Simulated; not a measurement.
# CaS (Oldhamite): converging an optical spectrum

Which mesh, basis and number of bands does the spectrum of CaS (Oldhamite) need?

Program: an electronic-structure code. Level of theory: DFT, PBE, plane-wave PAW, default files, scalar-relativistic, independent-particle optical response without local fields. Results are calculated unless marked as measured.

The database entry behind the starting cell differs from later determinations by our own check (0.1 to 0.3 % short, probably kX units), so it need not match the best structure at ambient conditions.

### 1. Starting point

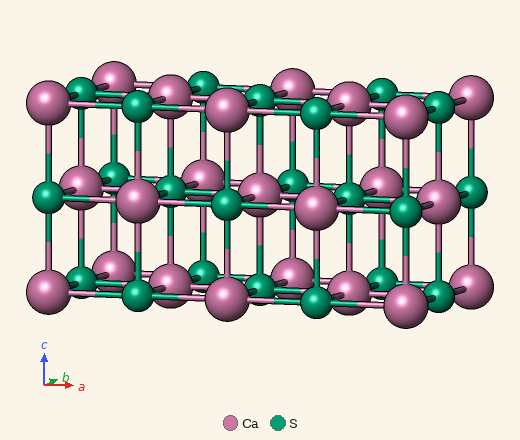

The cell as given, slightly off an axis (calcium pink, sulfur teal). 2×1×1 cells are drawn. This picture shows the conventional cell, with its axes. Some periodic images of atoms are drawn too.

### 2. Ground state and bands

The self-consistent density comes first; it also tells whether there is a gap, which decides the occupations and the need for a Drude term.

input.yaml reads:

```yaml
crystal:
  lattice:
    - [0.0, 2.843, 2.843]
    - [2.843, 0.0, 2.843]
    - [2.843, 2.843, 0.0]
  atoms:
    - { symbol: Ca, position: [0.0, 0.0, 0.0] }
    - { symbol: S, position: [0.5, 0.5, 0.5] }
kpoints:
  mp_grid: { grid: [7, 7, 7] }
  band_path:
    path:
      - [[0.0, 0.0, 0.0], [0.5, 0.0, 0.5], [0.5, 0.25, 0.75], [0.375, 0.375, 0.75], [0.0, 0.0, 0.0], [0.5, 0.5, 0.5], [0.625, 0.25, 0.625], [0.5, 0.25, 0.75], [0.5, 0.5, 0.5], [0.375, 0.375, 0.75]]
      - [[0.625, 0.25, 0.625], [0.5, 0.0, 0.5]]
    npoints: 5
scf:
  occupations: { method: fermi_dirac, width: 0.05 }
  n_extra_bands: 6
hamiltonian:
  xc: pbe
  pseudopotentials: { kind: paw }
output:
  forces: true
  stress: true
  populations: true
  write_bands: true
```

The run is started by

```sh
dft run input.yaml --threads 4 --pin off --max-ram 8192MiB --backend cpu --events-out ev --progress --plain --runs-dir out
```

What it wrote:

```text
[...]
Crystal: 2 atoms, lattice volume = 45.958 Å³
Basis set: ecut = 420 eV, 893 PW (Γ), exchange–correlation on 54×54×54 points (8 copies of the dense FFT grid, shifted against one another)
Bands: 14, of which v1, the nominal top of the filled ones, is band 8 counted from 1 (7 counted from 0)
[...]
Space group: Fm-3m (ITA 225), of the structure as read, at distance tolerance 3.6e-5 Å
k-points: 20 of 343
[...]
preconditioner: auto → none  [insulator: Δε(μ)=2.412 eV  Ē_g=16.912 eV  σ=0.050 eV  W_gap=1.00  n_scr=14 (ndim 8)  ℏωp=20.5 eV  f_vac=0.000  D(μ)=0.00/eV (n_scr^D=0)  ε∞_Penn≈2.5]
[...]
SCF 1 converged in 7 iterations: F = -2723.260436 eV  dr2 = 5.38e-9
[...]
SCF converged after 7 iterations
Free energy (F): -2723.260436 eV
[...]
Fermi energy:    7.210772 eV
[...]
```

It took 1 s on 4 threads of Arm Neoverse V1, shared host; peak memory 0.23 GiB; 2.2 s of CPU time.

There is a gap, 2.35 eV on the path, so no carriers' term is needed. The cell is left with a pressure of 0.8 GPa, as it stands unrelaxed at this level.

### 3. Spectrum

The spectrum is a sum over vertical transitions between filled and empty bands at the fixed density, so many empty bands are needed.

input.yaml, the sections that differ from step 2:

```yaml
kpoints:
  mp_grid: { grid: [7, 7, 7] }
scf:
  occupations: { method: fixed }
output:
  optics:
    e_range: [0, 15]
    de: 0.05
    sigma: 0.15
    nscf_kmesh: { grid: [10, 10, 10] }
    bands: { spectra_wanted_up_to: 15 }
# crystal, hamiltonian: as in step 2
```

What it wrote:

```text
[...]
Crystal: 2 atoms, lattice volume = 45.958 Å³
Basis set: ecut = 420 eV, 893 PW (Γ)
Bands: 12, of which v1, the nominal top of the filled ones, is band 8 counted from 1 (7 counted from 0)
[...]
k-points: 20 of 343
[...]
SCF 1 converged in 9 iterations: F = -2723.260443 eV  dr2 = 9.71e-12
[...]
SCF converged after 9 iterations
Free energy (F): -2723.260443 eV
[...]
Fermi energy:    6.018164 eV
[...]
(head of the table of spectra)
# eps_inf(xx yy zz) = 5.461108 5.461108 5.461108
# eps_inf_bands = all
# eps_inf_summed_bands(xx yy zz) = 5.446302 5.446302 5.446302
# eps_inf_completed(xx yy zz) = 5.461108 5.461108 5.461108
# k_sum = mesh_cells
# eps2_relative_error = 0.0007
# eps_inf_relative_error = 0.0038
# f_sum_n_eff(xx yy zz) = 11.996441 11.996441 11.996441 of n_electrons = 16.000000
# f_sum_n_eff_momentum_only(xx yy zz) = 13.043577 13.043577 13.043577
# n_bands = 26
# n_bands_set_by = photon_energy
# valid_up_to_ev = 21.664863
# evaluated_top_ev = 65.550000
# all_electron_strengths = true
# band_completion = completed
# lanczos_steps = 7
# wanted_up_to_ev = 15.000000
# change_inside_cells = 0.0001 (estimated)
```

The job ended after 5.1 s (4 threads; peak memory 0.5 GiB).

Table of Im ε, any direction by photon energy; read off at these points:

```csv
photon energy (eV),"Im ε, any direction"
2.0,0
3.0,0.0683
4.0,4.39
5.0,6.55
6.0,7.59
6.2,8.12
7.0,7.28
8.0,5.82
9.0,3.31
10.0,1.35
11.0,1.61
12.0,2.38
13.0,0.953
14.0,0.872
15.0,0.460
```

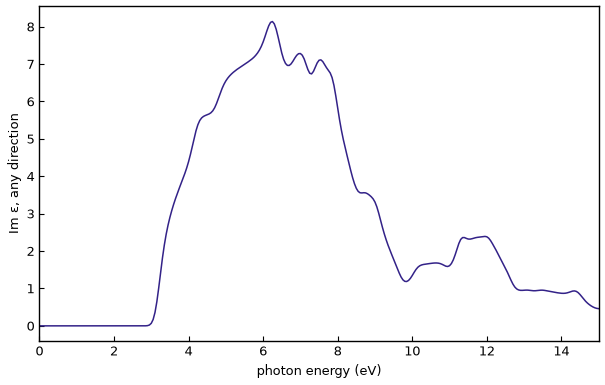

Im ε, any direction, plotted against photon energy.

The most distinct maxima of the Im ε, any direction lie at 6.25 and 11.95 eV, the highest at 6.25 eV. 

### 4. K-mesh of the sum at mesh points

A plain sum over mesh points converges slowly, because sharp features of the joint density of states are sampled at few places.

Changes to input.yaml since step 3:

```diff
@@ -20,3 +20,4 @@
     sigma: 0.15
-    nscf_kmesh: { grid: [10, 10, 10] }
+    nscf_kmesh: { grid: [4, 4, 4] }
+    kdotp_interpolation: "off"
     bands: { spectra_wanted_up_to: 15 }
```

The other runs of the series differ from it in this setting alone.

```csv
k-mesh of the sum at mesh points,"electronic dielectric constant ε∞, mean over x, y and z (by symmetry where fewer were run)",against the last (%),curve against the last (%),time,memory (GiB)
4×4×4,5.884,+7.73,62.9,1.7 s,0.21
6×6×6,5.524,+1.14,32.4,1.4 s,0.21
7×7×7,5.486,+0.44,20.4,1.6 s,0.22
10×10×10,5.463,+0.03,13.2,2.2 s,0.26
13×13×13,5.462,+0.00,10.3,3.1 s,0.31
18×18×18,5.461,+0.00,0.0,5.8 s,0.43
```

The curve's departure is the area between Im ε of a run and of the last, over the area under the last, as far as both reach. Times are for 4 threads of Arm Neoverse V1, shared host.

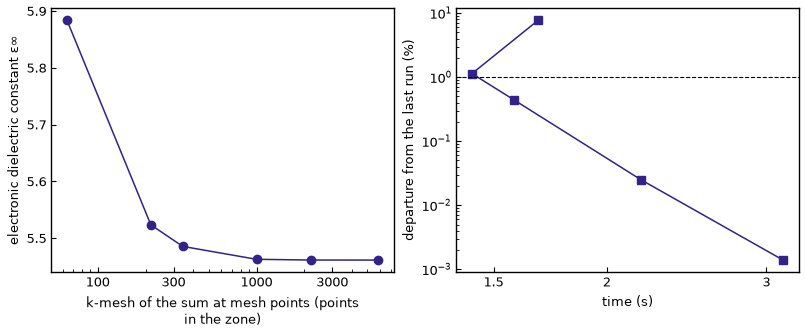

The result against the k-mesh of the sum at mesh points, and its departure from the last run against time; the dashed line marks 1 %.

The Im ε has structure finer than the step of the table below, so its rows give means over 0.5 eV, whole bins alone (the curve runs from 0 to 15 eV). Peaks (eV: height): 4×4×4 3.65: 9.74, 4.85: 21.7, 5.70: 17.5, 6.40: 9.16, 6.95: 12.6, 7.80: 12.5, 8.25: 10.4; 10×10×10 4.25: 5.78, 5.55: 8.53, 6.15: 9.99, 6.90: 8.24, 7.60: 7.44, 8.80: 4.12, 11.30: 2.59; 18×18×18 6.30: 8.79, 11.40: 2.43.

The runs together. Im ε against photon energy; means over each step:

```csv
photon energy (eV),4×4×4,10×10×10,18×18×18
2.5,2.6e-4,1.8e-5,0
3.0,3.03,0.436,0.294
3.5,5.21,2.62,2.78
4.0,3.34,4.69,4.52
4.5,4.19,5.44,5.65
5.0,11.2,6.62,6.41
5.5,6.91,7.13,6.94
6.0,4.13,7.67,7.66
6.5,5.96,6.77,7.44
7.0,8.01,7.82,7.12
7.5,5.82,6.57,7.02
8.0,8.39,6.13,5.77
8.5,4.87,3.40,3.81
9.0,2.45,3.28,3.20
9.5,0.337,2.03,1.81
10.0,2.73,1.08,1.35
10.5,0.795,1.95,1.66
11.0,0.708,1.53,1.74
11.5,2.03,2.37,2.33
12.0,4.64,2.26,2.31
12.5,1.73,1.60,1.53
13.0,0.550,0.945,0.966
13.5,0.706,0.916,0.941
14.0,0.415,0.880,0.886
14.5,0.561,0.813,0.796
```

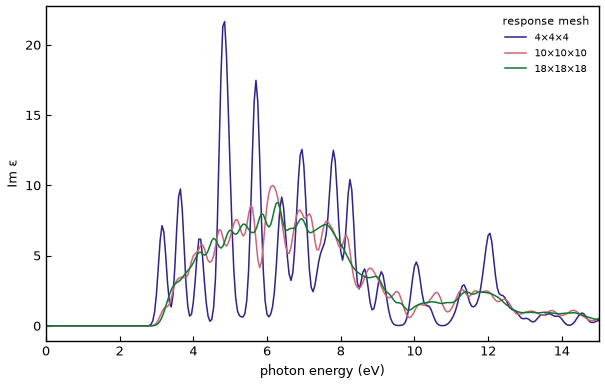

Im ε, plotted against photon energy.

From 7×7×7 on, the result stays within 1 % of the last run, at 27 % of its time. The curve still moves by 10 % between the last two runs.

### 5. K-mesh with k·p interpolation

Interpolation inside the mesh's cells should converge on much coarser meshes.

Changes to input.yaml since step 4:

```diff
@@ -21,3 +21,2 @@
     nscf_kmesh: { grid: [4, 4, 4] }
-    kdotp_interpolation: "off"
     bands: { spectra_wanted_up_to: 15 }
```

The other runs of the series differ from it in this setting alone.

```csv
k-mesh with k·p interpolation,"electronic dielectric constant ε∞, mean over x, y and z (by symmetry where fewer were run)",against the last (%),main peak (eV),curve against the last (%),time,memory (GiB)
4×4×4,5.46,-0.02,6.24,0.3,1.6 s,0.38
6×6×6,5.461,-0.01,6.24,0.1,2.3 s,0.38
8×8×8,5.461,-0.01,6.24,0.1,3.5 s,0.44
10×10×10,5.461,-0.00,6.24,0.1,5.1 s,0.5
14×14×14,5.461,+0.00,6.24,0.0,6.6 s,0.64
```

Times are for 4 threads of Arm Neoverse V1, shared host.

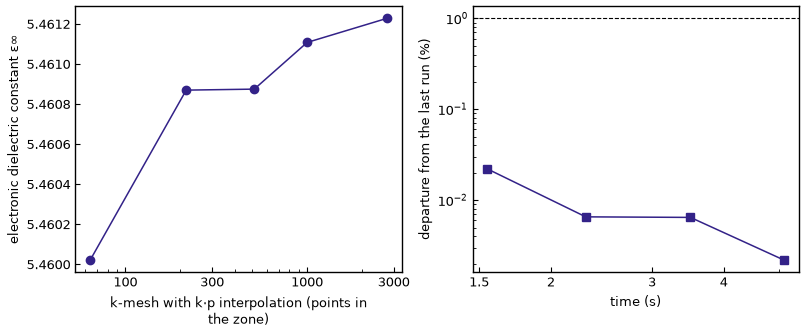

The result against the k-mesh with k·p interpolation, and its departure from the last run against time; the dashed line marks 1 %.

The runs together. Table of Im ε by photon energy; read off at these points:

```csv
photon energy (eV),4×4×4,8×8×8,14×14×14
2.0,0,0,0
3.0,0.0669,0.0681,0.0677
4.0,4.37,4.39,4.39
5.0,6.54,6.55,6.55
6.0,7.53,7.59,7.58
6.2,8.13,8.12,8.12
7.0,7.26,7.28,7.29
8.0,5.84,5.82,5.83
9.0,3.32,3.31,3.31
10.0,1.33,1.34,1.34
11.0,1.64,1.60,1.61
12.0,2.38,2.38,2.38
13.0,0.942,0.952,0.952
14.0,0.868,0.871,0.870
15.0,0.462,0.460,0.461
```

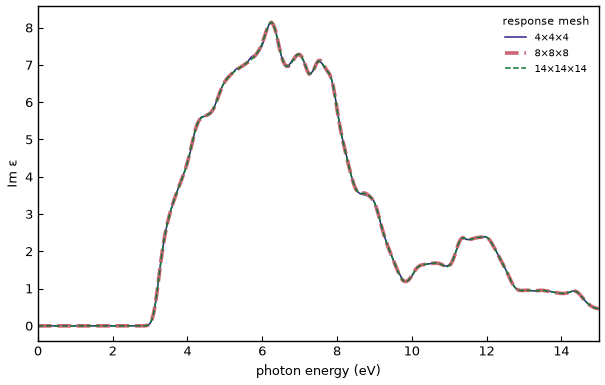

Im ε, plotted against photon energy.

Even the cheapest run, 4×4×4, lies within 1 % of the last. The whole curve is within 5 % from 4×4×4 on.

### 6. Number of bands

Each empty band adds transitions at higher energy and a little to the static response.

Changes to input.yaml since step 5:

```diff
@@ -20,3 +20,3 @@
     sigma: 0.15
-    nscf_kmesh: { grid: [4, 4, 4] }
-    bands: { spectra_wanted_up_to: 15 }
+    nscf_kmesh: { grid: [10, 10, 10] }
+    bands: { spectra_wanted_up_to: 6 }
```

The other runs of the series differ from it in this setting alone.

```csv
number of bands,ε∞ from the summed bands alone,against the last (%),time,memory (GiB)
15 bands,5.127,-6.01,3.8 s,0.41
20 bands,5.432,-0.43,4.4 s,0.44
26 bands,5.446,-0.16,5.1 s,0.5
35 bands,5.45,-0.08,6 s,0.55
60 bands,5.455,+0.00,8.9 s,0.65
```

Times are for 4 threads of Arm Neoverse V1, shared host.

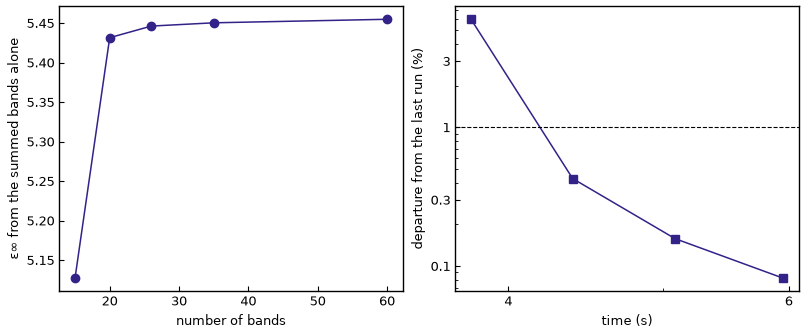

The result against the number of bands, and its departure from the last run against time; the dashed line marks 1 %.

The runs together. Table of Im ε, 15 bands = 26 bands = 60 bands by photon energy; read off at these points:

```csv
photon energy (eV),"Im ε, 15 bands = 26 bands = 60 bands"
2.50,0
3.00,0.0685
3.50,2.90
4.00,4.39
4.50,5.64
5.00,6.55
5.50,6.99
6.00,7.59
6.25,8.14
6.50,7.30
```

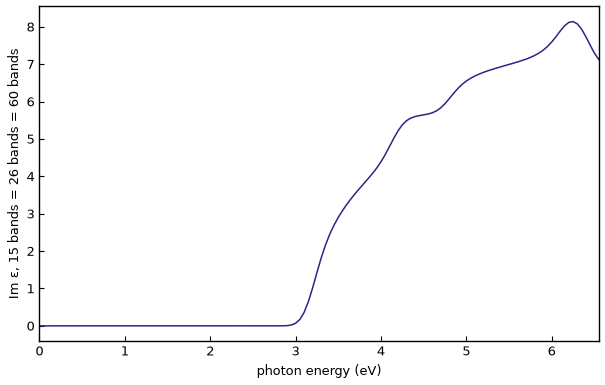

Im ε, 15 bands = 26 bands = 60 bands against photon energy.

From 20 bands on, the result stays within 1 % of the last run, at 49 % of its time. With the program's estimate for the higher bands added, the runs give 5.461 to 5.461, so the estimate removes most of this error.

### 7. Basis size

The basis has to describe filled and empty states alike.

Changes to input.yaml since step 6:

```diff
@@ -15,2 +15,4 @@
   pseudopotentials: { kind: paw }
+basis:
+  ecutwfc: 230.0
 output:
@@ -21,2 +23,2 @@
     nscf_kmesh: { grid: [10, 10, 10] }
-    bands: { spectra_wanted_up_to: 6 }
+    bands: { spectra_wanted_up_to: 15 }
```

The other runs of the series differ from it in this setting alone.

```csv
basis size,"electronic dielectric constant ε∞, mean over x, y and z (by symmetry where fewer were run)",against the last (%),main peak (eV),curve against the last (%),time,memory (GiB)
230 eV,5.372,-1.64,6.26,4.9,3.7 s,0.47
290 eV,5.449,-0.22,6.24,0.7,4.1 s,0.48
360 eV,5.46,-0.01,6.24,0.0,4.7 s,0.49
420 eV,5.461,-0.00,6.24,0.0,5.1 s,0.5
520 eV,5.461,-0.00,6.24,0.0,6.2 s,0.53
670 eV,5.461,+0.00,6.24,0.0,7.6 s,0.56
```

Times are for 4 threads of Arm Neoverse V1, shared host.

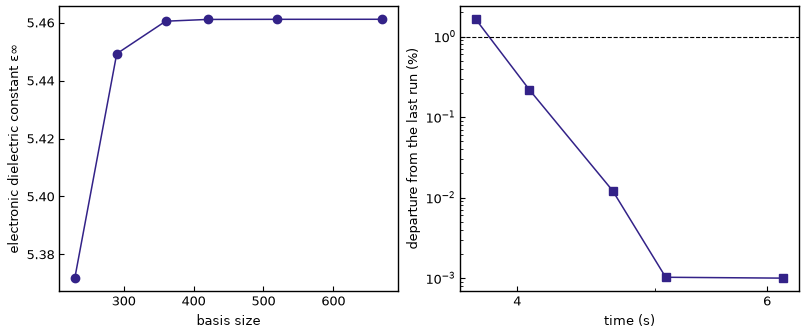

The result against the basis size, and its departure from the last run against time; the dashed line marks 1 %.

From 290 eV on, the result stays within 1 % of the last run, at 54 % of its time. The whole curve is within 5 % from 230 eV on.

### 8. K-mesh of the static perturbation run

This series holds local fields and the functional's kernel, unlike the sums above. Perturbation theory needs no empty bands, but the field response converges with the mesh more slowly than the energy.

input.yaml, the sections that differ from step 7:

```yaml
kpoints:
  mp_grid: { grid: [4, 4, 4] }
dielectric:
  field_mesh: kpoints
# crystal, scf, hamiltonian: as in step 7
# basis: removed
# output: removed
```

The other runs of the series differ from it in this setting alone.

```csv
k-mesh of the static perturbation run,"electronic dielectric constant ε∞, mean over x, y and z (by symmetry where fewer were run)",against the last (%),time,memory (GiB)
4×4×4,4.849,-3.28,0.87 s,0.27
5×5×5,4.944,-1.40,1.1 s,0.27
7×7×7,5.003,-0.21,1.9 s,0.29
9×9×9,5.014,+0.00,3.3 s,0.35
```

Times are for 4 threads of Arm Neoverse V1, shared host.

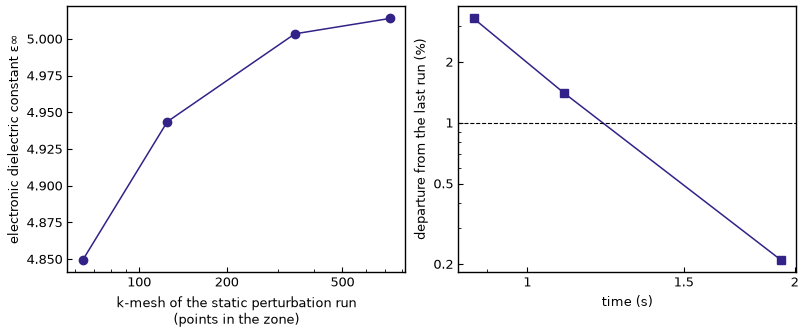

The result against the k-mesh of the static perturbation run, and its departure from the last run against time; the dashed line marks 1 %.

From 7×7×7 on, the result stays within 1 % of the last run, at 58 % of its time.

### 9. Outcome

| Quantity | Value |
| --- | --- |
| k-mesh of the sum at mesh points | 7×7×7 (5.486, 1.6 s) |
| k-mesh with k·p interpolation | 4×4×4 (5.460, 1.6 s) |
| number of bands | 20 bands (5.432, 4.4 s) |
| basis size | 290 eV (5.449, 4.1 s) |
| k-mesh of the static perturbation run | 7×7×7 (5.003, 1.9 s) |

In words: Settings that hold the static response within 1 %: k-mesh of the sum at mesh points: 7×7×7; number of bands (summed bands alone): 20 bands; k-mesh of the static perturbation run: 7×7×7; basis size: 290 eV; k-mesh with k·p interpolation: 4×4×4. The static response is most sensitive to the k-mesh of the sum at mesh points, where the cheapest run is off by 7.7 %. For the whole curve within 5 %: k-mesh with k·p interpolation: 4×4×4; basis size: 230 eV. Converging each setting alone doesn't prove that they hold together. Convergence concerns the numerics only. In the base spectrum excitons and phonon-assisted transitions are missing, and so are local fields; PBE gaps are as a rule too small, which pulls the onset down and ε∞ up. In the base run ε includes the program's bounded estimate of what the bands above those summed add.

[Logs are printed without paths, hosts, clocks, repeated set-up lines and the standing remarks that a program may print on its own settings, such as how far it seeks lower states.]

[Hosts, paths, dates, database ids (printed as entryN), source tags and the programs' standing remarks are cut or masked in the printed files.]
